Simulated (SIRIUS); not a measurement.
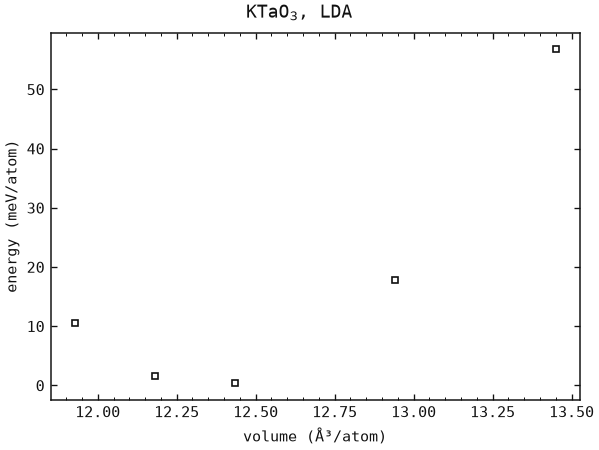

The figure shows the energy against volume for KTaO₃, space group Pm-3m (No. 221).

Cell as given: a = 3.988 Å, b = 3.988 Å, c = 3.988 Å, α = 90.00°, β = 90.00°, γ = 90.00°; 5 atoms.

Calculation (SIRIUS 7.12.0): all-electron LAPW DFT, no spin polarisation; energies at scaled volumes of the given cell, shape and fractions fixed, counted from the fit's minimum, third-order Birch-Murnaghan fit. Level: LDA.

- k mesh: 5×5×5
- occupations: Fermi–Dirac
- smearing width: 0.05 eV
- potentials: all electron FP LAPW
- program settings: basis apw+lo standard, gk cutoff 5.29 1/bohr, pw cutoff 28 1/bohr

The points at volume 12.69 Å³/atom and 13.20 Å³/atom are left out of the plot. What values does the calculation give there?

```csv
volume (Å³/atom),energy (meV/atom)
12.69,6.05
13.20,34.93
```

The LDA equation of state behind this (5 atoms in its input) took 40 min of wall time on 2 threads of Arm Neoverse V1. The host was shared, so the time is rough.
